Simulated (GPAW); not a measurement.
# InAs: convergence and level of theory in optics, part 2 of 2

Settings are changed, step by step, from a base run on InAs. The cell comes from an older database entry, whose edges can differ from later determinations, mostly by under a per cent.

GPAW 26.7.0; DFT, RPBE, plane-wave PAW (GPAW data sets), scalar-relativistic, RPA, optical limit.

So far. Step 6 (Carrier damping, 0.4 eV): The most distinct maxima of the Im ε (base run) lie at 2.51 and 4.24 eV, the highest at 4.24 eV. Step 7 (Tetrahedron sum): The conductivity's main peak above 1 eV goes from 4.29 to 4.28 eV and the centre of weight of the strongest loss peak goes from 14.1 to 14.8 eV, at about the same cost with the bands' step included (this step alone took 28 s, against 14 s).

The database entry behind the starting cell differs from later determinations by our own check (about 0.4 % short), so it need not match the best structure at ambient conditions.

**8. Coarser mesh, 8×8×8**

A change of the response mesh tests the sum over the zone.

This step: DFT, RPBE, plane-wave PAW (GPAW data sets), scalar-relativistic, bands at fixed density (GPAW 26.7.0).

File nscf.py:

```python
from ase.dft.bandgap import bandgap
from gpaw import GPAW, FermiDirac

calc = GPAW('gs.gpw').fixed_density(kpts={'size': (8, 8, 8), 'gamma': True}, nbands=43, convergence={'bands': 37},
                                    occupations=FermiDirac(0.05), txt='nscf.txt')
print('gap (eV)', bandgap(calc, output=None)[0])
print('direct gap (eV)', bandgap(calc, direct=True, output=None)[0])
print('top band over the Fermi level (eV)', min(calc.get_eigenvalues(kpt=k)[36] for k in range(len(calc.get_ibz_k_points()))) - calc.get_fermi_level())
calc.write('full.gpw', mode='all')
```

Launch:

```bash
OMP_NUM_THREADS=1 python nscf.py
```

Numbers of over 12 decimals in the logs are rounded to 6 here.

The log of the run:

```text
Diagonalizing LCAO Hamiltonian
Converting LCAO to pw mode
convergence criteria:
- Maximum integral of absolute [eigenst]ate change: 4e-08 eV^2 / valence electron
maximum number of iterations: 150

SCF iterations
|iter     |      energy | eigst |  dens |
|iter:   1||             | +3.47 |       |
|iter:   2||             | +2.08 |       |
|iter:   3||             | +1.09 |       |
[...]
|iter:  15||             | -6.79 |       |
|iter:  16||             | -7.22 |       |
|iter:  17||             | -7.73c|       |
SCF steps: 17
  __  _  _
 | _ |_)|_||  |
 |__||  | ||/\| - 26.7.0

Versions:
  Python: 3.12.14
  ASE:    3.29.0
  Numpy:  2.5.5
  Scipy:  1.18.1
  Libxc:  7.0.0

Input parameters:
  mode=PW(ecut=400.0),
  convergence={'bands': 37},
  gpts=array([20, 20, 20]),
  kpts=MonkhorstPack(size=(8, 8, 8), gamma=True),
  maxiter=150,
  nbands=43,
  occupations=Occupations(name='fermi-dirac', width=0.05, fixmagmom=False),
  parallel={},
  xc=XC(name='RPBE')

--- standard output ---
gap (eV) 0.0
direct gap (eV) 0.0
top band over the Fermi level (eV) 30.292517
```

The job ended after 19 s (1 thread of Intel Xeon Platinum 8375C at 2.90GHz (Ice Lake), shared host; peak memory 0.16 GiB).

**9. Dielectric function on the coarser mesh, 8×8×8**

This step: DFT, RPBE, plane-wave PAW (GPAW data sets), scalar-relativistic, RPA, optical limit (GPAW 26.7.0).

File df.py:

```python
from gpaw.response.df import DielectricFunction

df = DielectricFunction('full.gpw', frequencies={'type': 'nonlinear', 'domega0': 0.03, 'omega2': 8},
                        ecut=80,
                        eta=0.15,
                        nbands=37,
                        rate=0.05,
                        txt='df.txt')
for direction in ['x']:
    df.get_dielectric_function(xc='RPA', direction=direction, filename=f'df_{direction}.csv')
```

Launch:

```bash
OMP_NUM_THREADS=1 python df.py
```

The log of the run:

```text
Using integrator: PointIntegrator
NonLinearFrequencyDescriptor(from 0.000 to 49.462 eV, 464 points)
Nonperiodic BCs:  [False False False]
Using integrator: PointIntegrator
NonLinearFrequencyDescriptor(from 0.000 to 49.462 eV, 464 points)
Nonperiodic BCs:  [False False False]
Using integrator: PointIntegrator

Calculating chi0 body with:
    Ground state adapter containing:
    Number of spins: 1
    Number of kpoints: 512
    Number of irreducible kpoints: 29
    Number of completely occupied states: 6
    Number of partially occupied states: 10

[...]
Integral kind: spectral function wings

Calculating drude chi0 with:
    Number of frequency points:464
    Plasma frequency decay rate: 0.05 eV

    Ground state adapter containing:
    Number of spins: 1
    Number of kpoints: 512
    Number of irreducible kpoints: 29
    Number of completely occupied states: 6
    Number of partially occupied states: 10

Symmetries of q_c:
    Direct symmetries (Uq -> q): 24
    Indirect symmetries (TUq -> q): 24
In total 48 allowed symmetries.

29 groups of equivalent kpoints. 94.3359375% reduction.

Integral kind: intraband
Plasma frequency:
[[0.26-0.j 0.  -0.j 0.  -0.j]
 [0.  -0.j 0.26-0.j 0.  +0.j]
 [0.  -0.j 0.  +0.j 0.26-0.j]]
```

The job ended after 6.8 s (1 thread; peak memory 0.38 GiB).

This step gave:

- centre of weight of the strongest loss peak in the window: 14.26 eV

The sum runs over mesh points 0.23 Å⁻¹ apart with no interpolation, so peaks are partly noise of the mesh, and the Drude plasma energy, a sum over the Fermi surface, isn't converged.

The Im ε has structure finer than the step of the table below, so its rows give means over 2 eV, whole bins alone (the curve runs from 0.305 to 25.0 eV). Peaks (eV: height): base run 2.5: 11.1, 4.2: 16.1; dielectric function on the coarser mesh, 8×8×8 1.4: 10.8, 2.1: 17.6, 3.3: 12.1, 4.2: 18.1, 5.6: 11.5.

The runs together. Table of Im ε by photon energy; means over each step:

| photon energy (eV) | base run | dielectric function on the coarser mesh, 8×8×8 |
| --- | --- | --- |
| 2 | 7.21 | 8.63 |
| 4 | 11.0 | 10.9 |
| 6 | 6.15 | 6.64 |
| 8 | 2.45 | 2.47 |
| 10 | 1.19 | 1.19 |
| 12 | 0.549 | 0.517 |
| 14 | 0.406 | 0.413 |
| 16 | 0.327 | 0.319 |
| 18 | 0.321 | 0.327 |
| 20 | 0.298 | 0.301 |
| 22 | 0.223 | 0.222 |

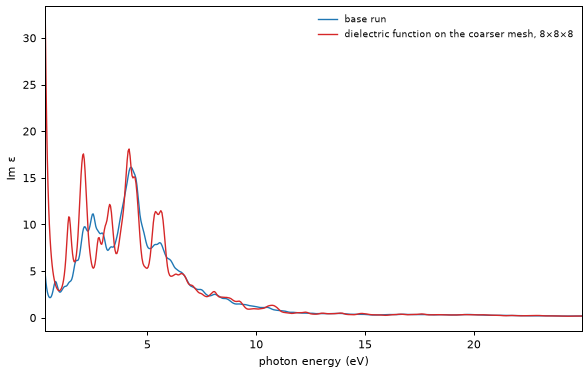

Im ε against photon energy.

The centre of weight of the strongest loss peak goes from 14.1 to 14.3 eV, in 29 % of the base run's time with the bands' step included (this step alone took 6.8 s, against 14 s).

**10. Cost and result**

Times include the step that made the bands; memory is that of the last step alone.

Times are for 1 thread of Intel Xeon Platinum 8375C at 2.90GHz (Ice Lake), shared host. The series side by side:

| no. | run | centre of weight of the strongest loss peak in the window (eV) | time | memory (GiB) |
| --- | --- | --- | --- | --- |
| 1 | dielectric function, RPA | 14.06 | 91 s | 0.4 |
| 2 | ALDA kernel | 14.13 | 95 s | 1.0 |
| 3 | carrier damping, 0.4 eV | 14.06 | 91 s | 0.4 |
| 4 | tetrahedron sum | 14.79 | 1.7 min | 0.41 |
| 5 | dielectric function on the coarser mesh, 8×8×8 (k not converged) | 14.26 | 26 s | 0.38 |

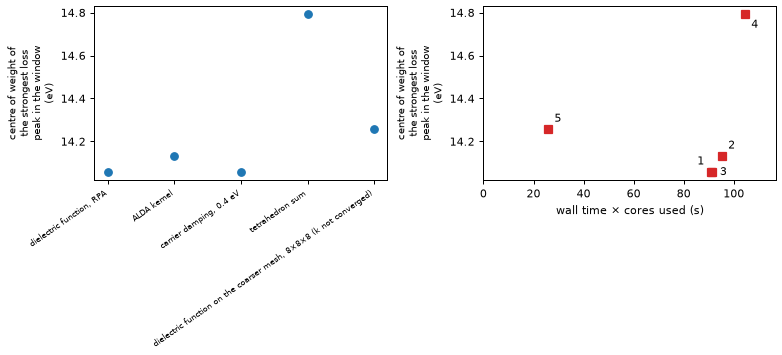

The series as plots; the last panel sets the first result against cost, with the runs numbered as in the table.

**11. Summary of results**

- main peak of the optical conductivity above 1 eV, first axis: 4.29 eV
- centre of weight of the strongest loss peak in the window, first axis: 14.1 eV

What this shows: The centre of weight of the loss peak moves most in “tetrahedron sum” (+5 %) and “dielectric function on the coarser mesh, 8×8×8” (+1 %). It changes by under 1 % in “ALDA kernel” and “carrier damping, 0.4 eV”. The carriers' damping of 0.05 eV is typed, not computed; it shapes the response at the lowest energies. Spin-orbit coupling is left out although heavy atoms are present. The sum runs over mesh points, so small or evenly spaced maxima can still be ripples of the mesh. GPAW's carrier term has the form −ωp²/(ω + i·rate)², which damps like twice the rate and fails at low energy, so the curves leave the lowest energies out.

[Machine, clock and banner lines and Python warnings are left out of the logs.]

[Logs are printed without paths, hosts, clocks, repeated set-up lines and the standing remarks that a program may print on its own settings, such as how far it seeks lower states.]

[Hosts, paths, dates, database ids (printed as entryN), source tags and the programs' standing remarks are cut or masked in the printed files.]
